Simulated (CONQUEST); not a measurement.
Converge calculation, with input and output: Ta

- system: Ta (2 atoms in the cell)
- method: Kohn-Sham DFT of a periodic cell, PBE, PseudoDojo NC PBE, no spin polarisation (CONQUEST 1.3)

The structure derives from an entry of the Crystallography Open Database. It belongs to a series of runs on one base structure; here: basis = SZ.

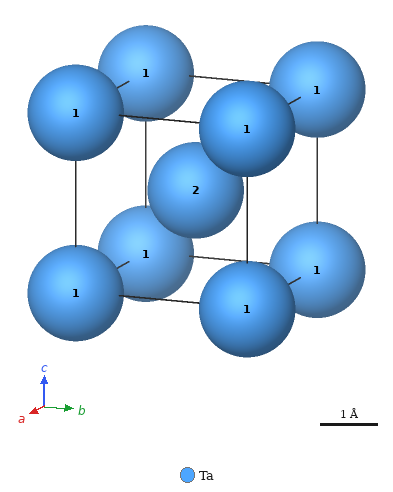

Figure 1. The structure as given in the input (spheres-only view of the cell of the calculation, seen slightly off an axis; atoms are numbered from 1 in the order of the input).

Input
```
IO.Title Ta
IO.Coordinates coords.dat
IO.FractionalAtomicCoords T
IO.Iprint 2
IO.Iprint_init 1
General.NumberOfSpecies 1
General.PseudopotentialType hamann
AtomMove.TypeOfRun static
AtomMove.FullStress T
Grid.GridCutoff 120
DM.SolutionMethod diagon
Diag.MPMesh T
Diag.GammaCentred T
Diag.MPMeshX 6
Diag.MPMeshY 6
Diag.MPMeshZ 6
Diag.kT 0.00183747
minE.SCTolerance 1e-6
SC.MaxIters 100
IO.AtomChargeOutput T
%block ChemicalSpeciesLabel
1 180.950 Ta
%endblock
```

Launched with:
```bash
OMP_NUM_THREADS=1 Conquest
```

What the program printed
```
Simulation cell dimensions:     6.2409 a0 x     6.2409 a0 x     6.2409 a0

      Atomic coordinates (a0)
         Atom         X         Y         Z  Species
            1    6.1375    6.1970    6.1596        1
            2    3.0714    3.0702    3.0849        1

         Monkhorst-Pack mesh:   6 x   6 x   6 gamma-centred
        This calculation includes non-local pseudopotentials,
         with a maximum core radius of      7.79231071

    Job title: Ta
    Job to be run: static calculation

    Ground state search:
      Support functions represented with PAO basis
      1:1 PAO to SF mapping
      Non-spin-polarised electrons
      Solving for the K matrix using diagonalisation
      Using Fermi-Dirac smearing

    Integration grid size:     32 x   32 x   32

    Integration grid spacing:  0.195 a0 x 0.195 a0 x 0.195 a0

    Number of species:  1
    --------------------------------------------------------
    |   #  mass (au)  Charge (e)  SF Rad (a0)  NSF  Label  |
    --------------------------------------------------------
    |   1    180.950      13.000        7.996   10  Ta     |
    --------------------------------------------------------
          SCF tolerance:                 0.00000100
          SCF iterations:               100

    The functional used will be GGA PBE96

           radial cut-off to be used is taken to be max PAO cut-off radius for this species:    7.792311

           greatest ang. mom. for making density from PAOs:  2
    Minimum blocs/proc is      512. Maximum blocs/proc is      512
    set_atom_dens: In set_atomic_density, electrons :      26.000000000000
 matrix_size & matrix_size_padH =           20          20

    Screened ion int: energy:     -89.521362401635 Ha

    new_SC_potl: Starting.  Tolerance:  0.10000E-05

    PulayMixSC: Starting Pulay mixing, A_up =  0.500 A_dn =  0.500
    PulayMixSC: Spin non-polarised calculation.
          Harris-Foulkes Energy            :      -130.121210002735609 Ha
          GroundState Energy (E-(1/2)TS)   :      -130.121365028862925 Ha
          Free Energy (E-TS)               :      -130.121520054990242 Ha
          DFT Total Energy                 :      -130.121159640417233 Ha
          Total number of electrons        :        26.000000000000242
    PulayMixSC: Pulay iteration     1 residual:              0.12905E-02
          Harris-Foulkes Energy            :      -130.121171750876556 Ha
          GroundState Energy (E-(1/2)TS)   :      -130.121326640468965 Ha
          Free Energy (E-TS)               :      -130.121481530061402 Ha
          DFT Total Energy                 :      -130.121164335114628 Ha
          Total number of electrons        :        26.000014674052885
    PulayMixSC: Pulay iteration     2 residual:              0.64188E-03
          Harris-Foulkes Energy            :      -130.121164882226878 Ha
          GroundState Energy (E-(1/2)TS)   :      -130.121319881588192 Ha
          Free Energy (E-TS)               :      -130.121474880949535 Ha
          DFT Total Energy                 :      -130.121164800572814 Ha
          Total number of electrons        :        26.000029784815361
    PulayMixSC: Pulay iteration     3 residual:              0.49216E-05
          Harris-Foulkes Energy            :      -130.121164864924424 Ha
          GroundState Energy (E-(1/2)TS)   :      -130.121319868356863 Ha
          Free Energy (E-TS)               :      -130.121474871789303 Ha
          DFT Total Energy                 :      -130.121164863153950 Ha
          Total number of electrons        :        26.000028807293830
    PulayMixSC: Pulay iteration     4 residual:              0.12000E-05
          Harris-Foulkes Energy            :      -130.121164749128951 Ha
          GroundState Energy (E-(1/2)TS)   :      -130.121319756350289 Ha
          Free Energy (E-TS)               :      -130.121474763571598 Ha
          DFT Total Energy                 :      -130.121164747960421 Ha
          Total number of electrons        :        26.000028633837633
    PulayMixSC: Pulay iteration     5 residual:              0.45735E-06
    PulayMixSC: Reached SCF tolerance of  0.45735E-06 after      5 iterations
      | Number of electrons      =        26.000029
      |* band energy as 2Tr[K.H] =       -31.445985071965257 Ha
      |  screened ion-ion energy =       -89.521362401635287 Ha
      |  Ha correction           =         0.021407157842287 Ha
      |  XC correction           =        -9.175224879175587 Ha
      | GS Energy as E-(1/2)TS   =      -130.121319756350289 Ha
      | Free Energy as E-TS      =      -130.121474763571598 Ha
      |* Harris-Foulkes energy   =      -130.121164749128951 Ha
      |* DFT total energy        =      -130.121164747960421 Ha
      |  estimated accuracy      =        -0.000000001168530 Ha

    force: Forces on atoms (Ha/a0)
    force:  Atom   X              Y              Z
    force:     1   0.0058612839  -0.0008646651   0.0048648383
    force:     2  -0.0058908344   0.0006279102  -0.0049838818

    force: Maximum force :        0.00589083(Ha/a0) on atom         2 in x direction
    force: Force Residual:        0.00770403 Ha/a0
    force: Total stress:          3.88367988    -0.00407184     0.00278365 GPa
                            -0.00407184     3.78174936     0.00610036
                             0.00278365     0.00610036     3.81501653
    force: Average pressure:     -3.82681526 GPa

    force: Finished force
    get_E_and_F: Change in energy during last step of electronic optimisation:  0.11580E-06

    BIBLIOGRAPHY: Please consider citing the following references in the conquest.bib file

    CONQUEST:         Bowler2002pt, Miyazaki2004, Nakata2020
    Basis:            Bowler2019
    DM:               Bowler:2006xr
    Pseudopotentials: Hamann2013, Bowler2019
    XC functional:    Perdew1996
```

File coords.dat
```
    6.2409339101     0.0000000000     0.0000000000
    0.0000000000     6.2409339101     0.0000000000
    0.0000000000     0.0000000000     6.2409339101
2
 -0.0165780000  -0.0070440000  -0.0130250000 1 T T T
  0.4921300000   0.4919440000   0.4943010000 1 T T T
```

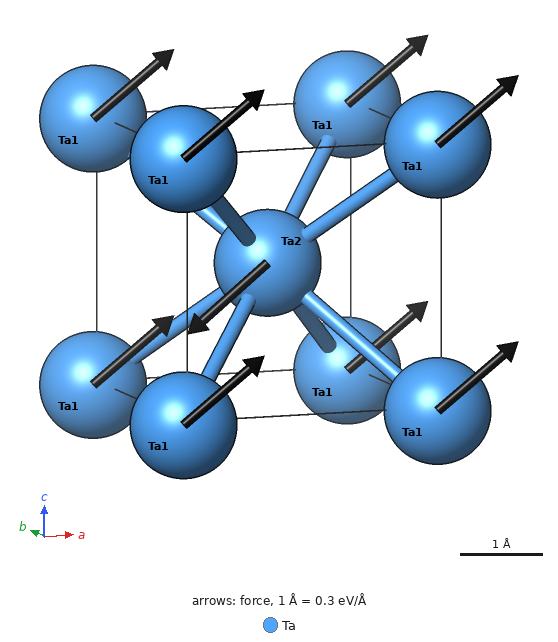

Figure 2. Forces on the atoms as black arrows (ball-and-stick view of the cell of the calculation, seen slightly off an axis; atoms are numbered from 1 in the order of the input). The largest act on Ta2 (0.40 eV/Å); Ta1 (0.39 eV/Å). The geometry is not a stationary point of this energy.

Results in brief

| quantity | value |
| --- | --- |
| outcome | converged |
| space group (tolerance 0.01 Å) | Cmcm (63) |
| electrons treated | 26 |
| free energy | −3540.7857 eV |
| Fermi energy of the self-consistent step | −6.289 eV |
| gap on the k-point mesh | none (metallic) |
| pressure | −3.83 GPa |
| largest force (length of the vector) | 0.398 eV/Å |
| hardware | 1 thread of AMD EPYC (Zen 5), 16 GiB of memory available, shared host |
| wall time | 7.9 s |
| peak memory | 0.25 GiB |

Remarks

Points of doubt noted for this run: small atomic basis. Spin–orbit coupling is left out, which matters for Ta.
